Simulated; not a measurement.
# Formation energy of V_F in CaF₂

An F vacancy (V_F) in CaF₂ (Fm3̄m), in a supercell of 81 atoms. The energies are PBEsol results of an electronic-structure code. Zero on the horizontal axis is the valence edge.

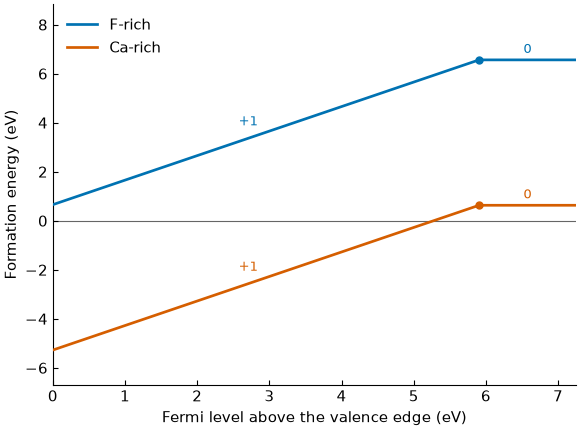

From the valence edge to the conduction edge the lowest charge state goes +1 → 0. The transition level is ε(+1/0) = 5.91 eV, counted from the valence edge. Going from F-rich to Ca-rich conditions lowers all formation energies by 5.93 eV and leaves the transition levels where they are. Under Ca-rich conditions the energy falls below zero for some positions of the Fermi level, where the crystal would take up the defect by itself. Compounds other than the host aren't considered in these limits. Charge states from +1 to 0 were run. The corrections for finite cell size reach 0.17 eV. PBEsol gives a gap of 7.25 eV, probably less than the measured one, and it can misplace deep levels by an eV or more.

Values given without a source come from calculations.

Measured cost of this study's runs, whether or not they are used above, on shared hosts:

| run | level | formula | atoms | charge | k-mesh | cutoff | hardware | runs | wall time |
| --- | --- | --- | --- | --- | --- | --- | --- | --- | --- |
| cell relaxation | PBEsol | CaF2 | 3 | 0 | 9×9×9 | 420 eV | 32 threads of Arm Neoverse V2 | 1 | 1.4 s |
| DFPT phonons | PBEsol | CaF2 | 3 | 0 | 8×8×8 | 420 eV | 32 threads of Arm Neoverse V2 | 1 | 2.5 s |
| relaxation of atoms | PBEsol | CaF2 | 81 | 0 | 1×1×1 | 420 eV | 1 × NVIDIA GB200 (shared by up to 2 runs) with 32 threads of Arm Neoverse V2 | 2 | 1.5 to 2.6 s each |
| SCF | PBEsol | CaF2 | 3 | 0 | 9×9×9 | 420 eV | 32 threads of Arm Neoverse V2 | 1 | 0.25 s |
| SCF | PBEsol | CaF2 | 81 | 0 | 1×1×1 | 420 eV | 1 × NVIDIA GB200 (shared by up to 2 runs) with 32 threads of Arm Neoverse V2 | 2 | 1.1 to 1.6 s each |
| relaxation of atoms | PBEsol, spin-polarised | Ca27F53 | 80 | 0 | 1×1×1 | 420 eV | 1 × NVIDIA GB200 (shared by up to 2 runs) with 32 threads of Arm Neoverse V2 | 1 | 4.3 s |
| relaxation of atoms | PBEsol | Ca27F53 | 80 | +1 | 1×1×1 | 420 eV | 1 × NVIDIA GB200 (shared by up to 2 runs) with 32 threads of Arm Neoverse V2 | 1 | 4.1 s |
| relaxation of atoms | PBEsol | CaF2 | 3 in the unit cell | 0 | 1×1×1 | 420 eV | 32 threads of Arm Neoverse V2 | 1 | 4.8 s |
| SCF, from a saved state | PBEsol, spin-polarised | Ca27F53 | 80 | 0 | 1×1×1 | 420 eV | 1 × NVIDIA GB200 (shared by up to 2 runs) with 32 threads of Arm Neoverse V2 | 1 | 1.9 s |
| SCF, from a saved state | PBEsol | Ca27F53 | 80 | +1 | 1×1×1 | 420 eV | 1 × NVIDIA GB200 (shared by up to 2 runs) with 32 threads of Arm Neoverse V2 | 1 | 1.4 s |
| SCF and bands | PBEsol | CaF2 | 3 | 0 | 9×9×9 | 420 eV | 32 threads of Arm Neoverse V2 | 1 | 0.51 s |
| place-levels (post-processing) | PBEsol | Ca27F53 | 80 | 0 | – | – | 32 threads of Arm Neoverse V2 | 1 | 0.17 s |

Each time is that of one step. Some steps read the files of earlier runs, which need not all be listed here.
